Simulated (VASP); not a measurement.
# CsPbCl3: band edges, masses and strain, part 2 of 8

The runs below take CsPbCl3 at its given cell and follow the band edges through several levels. The start is a cell from a database of measured crystal structures.

VASP 6.6.1, plane waves and PAW; the level of theory is named at each step.

So far, least gap on mesh and path (eV): step 3 (bands on a dense mesh) 1.81.

## (4) Effective masses

Level of this step: PBEsol; plane waves and PAW (Cs_sv, Pb_d, Cl) (VASP).

Masses follow from the curvature at each edge; two step lengths test the parabola and the numerical noise.

Contents of INCAR:

```
SYSTEM = CsPbCl3
PREC = Accurate
ENCUT = 400
EDIFF = 1E-08
NELM = 100
ISMEAR = 0
SIGMA = 0.02
LREAL = .FALSE.
ALGO = Normal
GGA = PS
NBANDS = 28
LORBIT = 11
LWAVE = .FALSE.
LCHARG = .FALSE.
KPAR = 4
```

Contents of POSCAR:

```
CsPbCl3
1.0
    5.6050000000      0.0000000000      0.0000000000
    0.0000000000      5.6050000000      0.0000000000
    0.0000000000      0.0000000000      5.6050000000
Cs Pb Cl
1 1 3
Direct
    0.0000000000      0.0000000000      0.0000000000
    0.5000000000      0.5000000000      0.5000000000
    0.5000000000      0.5000000000      0.0000000000
    0.0000000000      0.5000000000      0.5000000000
    0.5000000000      0.0000000000      0.5000000000
```

Contents of KPOINTS:

```
Automatic mesh
0
Gamma
6 6 6
0 0 0
```

Contents of KPOINTS_OPT:

```
points round the band edges
26
Reciprocal
  0.5000000000   0.5000000000   0.5000000000 1
  0.5000000000   0.5000000000   0.5000000000 1
  0.4928634924   0.5000000000   0.5000000000 1
  0.5071365076   0.5000000000   0.5000000000 1
  0.5000000000   0.4928634924   0.5000000000 1
  0.5000000000   0.5071365076   0.5000000000 1
  0.5000000000   0.5000000000   0.4928634924 1
  0.5000000000   0.5000000000   0.5071365076 1
  0.4732380963   0.5000000000   0.5000000000 1
  0.5267619037   0.5000000000   0.5000000000 1
  0.5000000000   0.4732380963   0.5000000000 1
  0.5000000000   0.5267619037   0.5000000000 1
  0.5000000000   0.5000000000   0.4732380963 1
  0.5000000000   0.5000000000   0.5267619037 1
  0.4928634924   0.5000000000   0.5000000000 1
  0.5071365076   0.5000000000   0.5000000000 1
  0.5000000000   0.4928634924   0.5000000000 1
  0.5000000000   0.5071365076   0.5000000000 1
  0.5000000000   0.5000000000   0.4928634924 1
  0.5000000000   0.5000000000   0.5071365076 1
  0.4732380963   0.5000000000   0.5000000000 1
  0.5267619037   0.5000000000   0.5000000000 1
  0.5000000000   0.4732380963   0.5000000000 1
  0.5000000000   0.5267619037   0.5000000000 1
  0.5000000000   0.5000000000   0.4732380963 1
  0.5000000000   0.5000000000   0.5267619037 1
```

PAW data sets: Cs_sv, Pb_d and Cl (PBE family, release 64).

Launch:

```
$ mpirun -np 4 vasp_std
```

The program printed:

```text
[... set-up lines as in an earlier step ...]
 entering main loop
       N       E                     dE             d eps       ncg     rms          rms(c)
[... 12 cycles as in an earlier step ...]
DAV:  13    -0.183836073464E+02    0.25355E-07   -0.21952E-06  1632   0.137E-02    0.244E-03
DAV:  14    -0.183836074260E+02   -0.79575E-07   -0.72121E-07  1440   0.101E-02    0.580E-04
DAV:  15    -0.183836074266E+02   -0.62437E-09   -0.60710E-08  1604   0.221E-03
   1 F= -.18383607E+02 E0= -.18383607E+02  d E =-.108818E-11
 Start KPOINTS_OPT (optional k-point list driver)
k-point batch [1-20\26]
       N       E                     dE             ncg
DAV:   1     0.997490416152E+03   -0.20377E+05     1120
DAV:   2    -0.572007197932E+04   -0.67176E+04     1368
DAV:   3    -0.660150235779E+04   -0.88143E+03     1412
DAV:   4    -0.663972420804E+04   -0.38222E+02     1316
DAV:   5    -0.664152650221E+04   -0.18023E+01     1504
DAV:   6    -0.664158150802E+04   -0.55006E-01     1516
DAV:   7    -0.664158353427E+04   -0.20262E-02     1552
DAV:   8    -0.664158358189E+04   -0.47619E-04     1532
DAV:   9    -0.664158358337E+04   -0.14832E-05     1328
DAV:  10    -0.664158358341E+04   -0.40064E-07      920
DAV:  11    -0.664158358341E+04   -0.36198E-08      812
k-point batch [21-26\26]
       N       E                     dE             ncg
DAV:   1     0.152015581645E+05   -0.59771E+04      336
DAV:   2     0.131678662504E+05   -0.20337E+04      408
DAV:   3     0.128976421840E+05   -0.27022E+03      412
DAV:   4     0.128865402482E+05   -0.11102E+02      404
DAV:   5     0.128860597729E+05   -0.48048E+00      436
DAV:   6     0.128860429992E+05   -0.16774E-01      464
DAV:   7     0.128860425547E+05   -0.44449E-03      460
DAV:   8     0.128860425481E+05   -0.66093E-05      448
DAV:   9     0.128860425479E+05   -0.24385E-06      384
DAV:  10     0.128860425478E+05   -0.90240E-08      272
```

Wall time 46 s (4 MPI ranks of Intel Xeon 6975P-C (Granite Rapids), shared host); peak memory 1.2 GiB.

OUTCAR, selected parts (step 4):

```text
The static configuration has the point symmetry O_h .

 Found     20 irreducible k-points:

   NELECT =      44.0000    total number of electrons

 E-fermi :   1.7957

 k-point     1 :       0.0000    0.0000    0.0000
  band No.  band energies     occupation
    ...
     18      -0.9275      2.00000
     19      -0.9275      2.00000
     20      -0.8190      2.00000
     21      -0.8190      2.00000
     22      -0.8190      2.00000
     23       4.9180      0.00000
     24       5.9138      0.00000
     25       5.9138      0.00000
     26       6.8156      0.00000
     27       6.8156      0.00000
    ...

 k-point     2 :       0.1667    0.0000    0.0000
  band No.  band energies     occupation
    ...
     18      -0.9533      2.00000
     19      -0.9533      2.00000
     20      -0.8472      2.00000
     21      -0.8472      2.00000
     22      -0.8114      2.00000
     23       5.1798      0.00000
     24       6.0998      0.00000
     25       6.1119      0.00000
     26       6.8992      0.00000
     27       6.8994      0.00000
    ...

  Total        0.1710952      0.1710952      0.1710952     -0.0000000     -0.0000000     -0.0000000
  in kB        1.5567594      1.5567594      1.5567594     -0.0000000     -0.0000000     -0.0000000
  external PRESSURE =       1.5567594 kB  Pullay stress =       0.0000000 kB

  FREE ENERGIE OF THE ION-ELECTRON SYSTEM (eV)
  ---------------------------------------------------
  free  energy   TOTEN  =       -18.3836074266 eV

  energy  without entropy=      -18.3836074266  energy(sigma->0) =      -18.38360743

[... 10 parts as in an earlier step ...]

[... 5 further parts left out ...]
```

Numbers from this step:

```yaml
scf_cycles: 15
bands: 28
irreducible_k_points: 20
free_energy_toten: -18.38 eV
fermi_energy: 1.796 eV
pressure: 0.1557 GPa
```

Central differences; holes have negative curvature. Effective masses along the Cartesian axes:

```csv
edge,band from the gap,direction,step (Å⁻¹),mass (electron masses)
VBM,-1,x,0.008,-0.1706
VBM,-1,y,0.008,-0.1706
VBM,-1,z,0.008,-0.1706
VBM,-1,x,0.03,-0.1744
VBM,-1,y,0.03,-0.1744
VBM,-1,z,0.03,-0.1744
CBM,1,x,0.008,0.8144
CBM,2,x,0.008,0.8144
CBM,1,y,0.008,0.8144
CBM,2,y,0.008,0.8144
CBM,1,z,0.008,0.8144
CBM,2,z,0.008,0.8144
CBM,1,x,0.03,0.8162
CBM,2,x,0.03,0.8162
CBM,1,y,0.03,0.8162
CBM,2,y,0.03,0.8162
CBM,1,z,0.03,0.8162
CBM,2,z,0.03,0.8162
```

The run ends at a pressure of 0.16 GPa.

## (5) Bands with spin-orbit coupling

This step: PBEsol, spin-orbit coupling; plane waves and PAW (Cs_sv, Pb_d, Cl) (VASP 6.6.1).

Spin-orbit coupling can split and shift the band edges, more so for heavy elements, so the bands are solved again with spinors.

Contents of INCAR:

```
SYSTEM = CsPbCl3
PREC = Accurate
ENCUT = 400
EDIFF = 1E-06
NELM = 100
ISMEAR = 0
SIGMA = 0.02
LREAL = .FALSE.
ALGO = Normal
GGA = PS
LNONCOLLINEAR = .TRUE.
MAGMOM = 0 0 0 0 0 0 0 0 0 0 0 0 0 0 0
NBANDS = 56
GGA_COMPAT = .FALSE.
LASPH = .TRUE.
LSORBIT = .TRUE.
LORBIT = 11
LWAVE = .FALSE.
LCHARG = .FALSE.
KPAR = 4
ISIF = 2
```

POSCAR is that of step 4.

KPOINTS is that of step 4.

Contents of KPOINTS_OPT:

```
Line mode
16
Line-mode
Reciprocal
  0.00000000   0.00000000   0.00000000 GAMMA
  0.00000000   0.50000000   0.00000000 X

  0.00000000   0.50000000   0.00000000 X
  0.50000000   0.50000000   0.00000000 M

  0.50000000   0.50000000   0.00000000 M
  0.00000000   0.00000000   0.00000000 GAMMA

  0.00000000   0.00000000   0.00000000 GAMMA
  0.50000000   0.50000000   0.50000000 R

  0.50000000   0.50000000   0.50000000 R
  0.00000000   0.50000000   0.00000000 X

  0.50000000   0.50000000   0.00000000 M
  0.50000000   0.50000000   0.50000000 R
```

Launch:

```
$ mpirun -np 4 vasp_ncl
```

The program printed:

```text
[... set-up lines as in an earlier step ...]
 entering main loop
       N       E                     dE             d eps       ncg     rms          rms(c)
DAV:   1     0.386940558824E+03    0.38694E+03   -0.16634E+04  2240   0.118E+03
DAV:   2     0.381888370364E+02   -0.34875E+03   -0.33432E+03  2632   0.313E+02
DAV:   3    -0.174689172816E+02   -0.55658E+02   -0.55185E+02  3032   0.146E+02
DAV:   4    -0.194826207785E+02   -0.20137E+01   -0.20073E+01  2960   0.352E+01
DAV:   5    -0.195510566629E+02   -0.68436E-01   -0.68399E-01  3128   0.564E+00    0.539E+00
DAV:   6    -0.189118580601E+02    0.63920E+00   -0.12433E+00  3248   0.108E+01    0.339E+00
DAV:   7    -0.188835188926E+02    0.28339E-01   -0.47026E-01  3544   0.545E+00    0.161E+00
DAV:   8    -0.188917176482E+02   -0.81988E-02   -0.61716E-02  3360   0.231E+00    0.672E-01
DAV:   9    -0.188931811858E+02   -0.14635E-02   -0.31880E-03  2960   0.435E-01    0.153E-01
DAV:  10    -0.188936835454E+02   -0.50236E-03   -0.39361E-03  3392   0.557E-01    0.881E-02
DAV:  11    -0.188939078109E+02   -0.22427E-03   -0.93028E-04  3176   0.290E-01    0.140E-02
DAV:  12    -0.188939271772E+02   -0.19366E-04   -0.72864E-05  3032   0.592E-02    0.917E-03
DAV:  13    -0.188939310105E+02   -0.38334E-05   -0.14653E-05  2944   0.387E-02    0.920E-03
DAV:  14    -0.188939303384E+02    0.67207E-06   -0.20447E-06  2424   0.109E-02
   1 F= -.18893930E+02 E0= -.18893930E+02  d E =-.142062E-19  mag=     0.0000    -0.0000    -0.0000
 Start KPOINTS_OPT (optional k-point list driver)
k-point batch [1-20\96]
       N       E                     dE             ncg
DAV:   1     0.121601106955E+04   -0.48829E+04     2240
DAV:   2    -0.573093766990E+04   -0.69469E+04     2632
DAV:   3    -0.678004776830E+04   -0.10491E+04     2920
DAV:   4    -0.682445988012E+04   -0.44412E+02     2888
DAV:   5    -0.682628349205E+04   -0.18236E+01     3048
DAV:   6    -0.682637285178E+04   -0.89360E-01     3328
DAV:   7    -0.682637470170E+04   -0.18499E-02     3168
DAV:   8    -0.682637472193E+04   -0.20227E-04     3184
DAV:   9    -0.682637472228E+04   -0.34949E-06     1968
[...]
k-point batch [81-96\96]
       N       E                     dE             ncg
DAV:   1     0.349892235475E+04   -0.14331E+05     1800
DAV:   2    -0.200464865551E+04   -0.55036E+04     2096
DAV:   3    -0.288138249114E+04   -0.87673E+03     2384
DAV:   4    -0.291958631073E+04   -0.38204E+02     2168
DAV:   5    -0.292164936036E+04   -0.20630E+01     2512
DAV:   6    -0.292172415302E+04   -0.74793E-01     2552
DAV:   7    -0.292172565655E+04   -0.15035E-02     2584
DAV:   8    -0.292172568122E+04   -0.24662E-04     2408
DAV:   9    -0.292172568198E+04   -0.76823E-06     1464
```

Elapsed: 6.8 min, on 4 MPI ranks; peak memory 2.8 GiB; 27 min of CPU time.

From OUTCAR (step 5):

```text
   k-points           NKPTS =     20   k-points in BZ     NKDIM =     20   number of bands    NBANDS=     56

   NELECT =      44.0000    total number of electrons

 E-fermi :   1.8454

 k-point     1 :       0.0000    0.0000    0.0000
  band No.  band energies     occupation
    ...
     40      -0.9043      1.00000
     41      -0.7811      1.00000
     42      -0.7811      1.00000
     43      -0.7811      1.00000
     44      -0.7811      1.00000
     45       4.9091      0.00000
     46       4.9091      0.00000
     47       5.9016      0.00000
     48       5.9016      0.00000
     49       5.9016      0.00000
    ...

  Total        0.0620523      0.0620523      0.0620523      0.0000000      0.0000000     -0.0000000
  in kB        0.5646011      0.5646011      0.5646011      0.0000000      0.0000000     -0.0000000
  external PRESSURE =       0.5646011 kB  Pullay stress =       0.0000000 kB

 POSITION                                       TOTAL-FORCE (eV/Angst)
 -----------------------------------------------------------------------------------
      0.00000      0.00000      0.00000         0.000000      0.000000      0.000000
      2.80250      2.80250      2.80250         0.000000      0.000000      0.000000
      2.80250      2.80250      0.00000         0.000000      0.000000      0.000000
      0.00000      2.80250      2.80250         0.000000      0.000000      0.000000
      2.80250      0.00000      2.80250         0.000000      0.000000      0.000000
 -----------------------------------------------------------------------------------
    total drift:                                0.000000      0.000000      0.000000

  FREE ENERGIE OF THE ION-ELECTRON SYSTEM (eV)
  ---------------------------------------------------
  free  energy   TOTEN  =       -18.8939303384 eV

  energy  without entropy=      -18.8939303384  energy(sigma->0) =      -18.89393034

 Spin-Orbit-Coupling matrix elements
 Ion:    1  E_soc:     -0.3241811
 Ion:    2  E_soc:     -0.7091145
 Ion:    3  E_soc:     -0.0044713
 Ion:    4  E_soc:     -0.0044713
 Ion:    5  E_soc:     -0.0044713

 magnetization (x)
# of ion       s       p       d       tot
------------------------------------------
    1        0.000   0.000  -0.000   0.000
    2        0.000   0.000   0.000   0.000
    3       -0.000   0.000   0.000  -0.000
    4       -0.000   0.000   0.000  -0.000
    5       -0.000   0.000   0.000  -0.000
--------------------------------------------------
tot         -0.000   0.000  -0.000  -0.000

 magnetization (y)
# of ion       s       p       d       tot
------------------------------------------
    1        0.000   0.000   0.000   0.000
    2        0.000   0.000   0.000   0.000
    3        0.000   0.000   0.000   0.000
    4        0.000   0.000   0.000   0.000
    5        0.000   0.000   0.000   0.000
--------------------------------------------------
tot          0.000   0.000   0.000   0.000

 magnetization (z)
# of ion       s       p       d       tot
------------------------------------------
    1        0.000  -0.000  -0.000  -0.000
    2        0.000   0.000  -0.000  -0.000
    3        0.000   0.000   0.000   0.000
    4        0.000   0.000   0.000   0.000
    5        0.000   0.000   0.000   0.000
--------------------------------------------------
tot          0.000  -0.000  -0.000   0.000

[... 7 parts as in an earlier step ...]

[... 9 further parts left out ...]
```

LASPH is switched on together with spin-orbit coupling, so the change from the scalar run holds both. VASP adds spin-orbit coupling inside the spheres on scalar-relativistic partial waves, which describe the 6p1/2 states imperfectly, so such gaps can be off by a tenth of an eV or more.

Numbers from this step:

```
SCF cycles                        : 14
bands                             : 56
free energy (TOTEN)               : -18.89 eV
Fermi energy                      : 1.845 eV
pressure                          : 0.05646 GPa
least gap on mesh and path        : 0.7431 eV
least direct gap on mesh and path : 0.7432 eV
```

The spin moment in the PAW sphere vanishes on all atoms.

On-site spin-orbit energy by atom:

```csv
atom,on-site spin-orbit energy (eV)
Cs1,-0.324
Pb2,-0.709
Cl3,-0.004
Cl4,-0.004
Cl5,-0.004
```

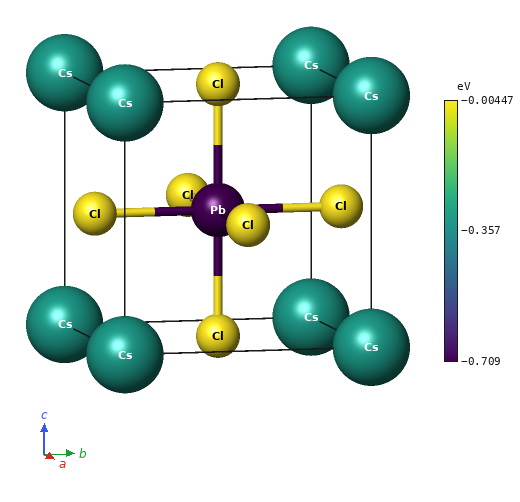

Atoms coloured by on-site spin-orbit energy. Some periodic images of atoms are drawn too.

The electronic bands at the labelled points (eV, zero at the valence-band top; v1 is the highest filled band, c1 the lowest empty one):

```csv
point,v4,v3,v2,v1,c1,c2,c3,c4
Γ,-2.51,-2.51,-2.51,-2.51,3.18,3.18,4.18,4.18
X,-2.64,-2.64,-1.70,-1.70,2.64,2.64,4.50,4.50
M,-2.24,-2.24,-0.82,-0.82,1.67,1.67,2.89,2.89
Γ,-2.51,-2.51,-2.51,-2.51,3.18,3.18,4.18,4.18
R,-2.21,-2.21,0.00,0.00,0.74,0.74,2.22,2.22
X,-2.64,-2.64,-1.70,-1.70,2.64,2.64,4.50,4.50
jump to M,-2.24,-2.24,-0.82,-0.82,1.67,1.67,2.89,2.89
R,-2.21,-2.21,0.00,0.00,0.74,0.74,2.22,2.22
```

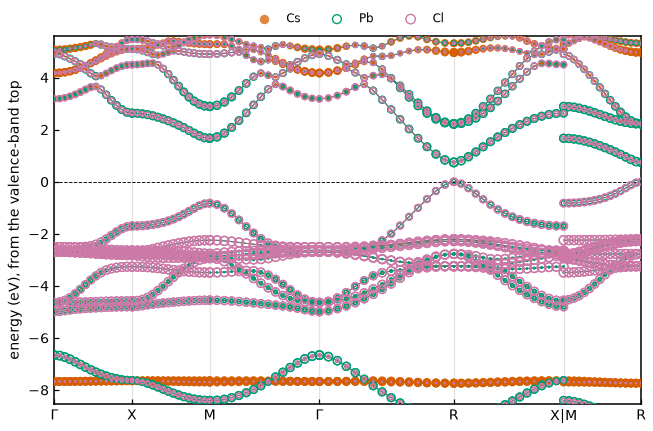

Electronic bands along the path; dots are coloured as in the legend, and their area grows with the weight.

(Part 2 of 8 ends here.)

[Lines on the potential files, build, host, timing and source positions are cut from VASP's logs without a mark.]

[Logs are printed without paths, hosts, clocks, repeated set-up lines and the standing remarks that a program may print on its own settings, such as how far it seeks lower states.]

[Hosts, paths, dates, database ids (printed as entryN), source tags and the programs' standing remarks are cut or masked in the printed files.]

[In band tables of VASP the shares of atoms and orbitals are scaled to a sum of 1 inside the atoms' spheres.]
